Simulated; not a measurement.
# The refractive index n and extinction coefficient k of WS₂

Tungstenite (WS₂) in the hexagonal space group P6₃/mmc; a = 3.153 Å and c = 12.323 Å. The response was computed with PBEsol and spin–orbit coupling, for independent particles, on a mesh of 12 × 12 × 3 k-points with the bands interpolated in between, with Gaussian lines of 0.17 eV full width. The curves follow from the dielectric function for the field along the optic axis.

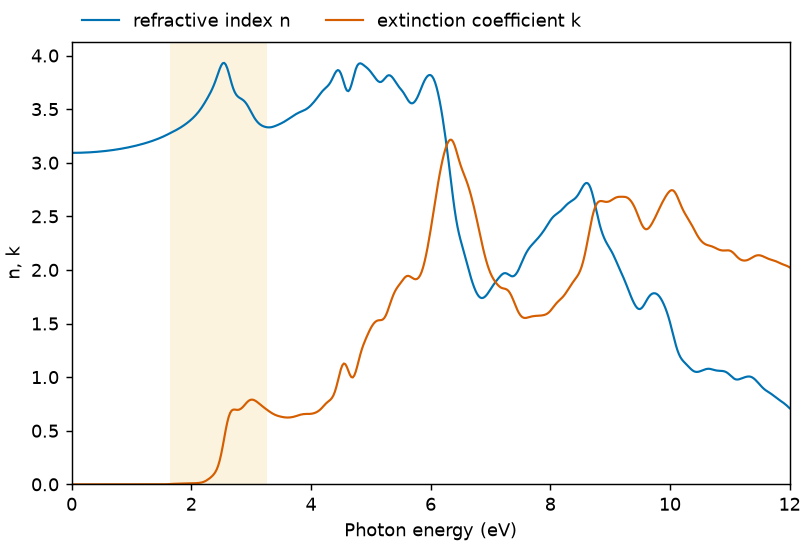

Far below the gap n is 3.09, and at 1 eV it has grown to 3.15. The smallest vertical gap is 1.64 eV. k, which sets how fast the wave dies away, is largest at 6.3 eV (3.21). Visible light is shaded.

Local fields are left out. The smallest gap of all, 0.89 eV, is indirect; the weak absorption that sets in there needs phonons and is missing here. PBEsol as a rule gives too small gaps, so direct absorption probably starts at a higher energy in the real crystal.

Cost of the run (SCF, optical response and bands, PBEsol, spin-orbit, WS2, 6 atoms, k-mesh 8×8×2, cutoff 420 eV, dense mesh 12×12×3): 15 min of wall time on 4 threads of Intel Xeon at 2.50GHz (Skylake/Cascade Lake), shared host.
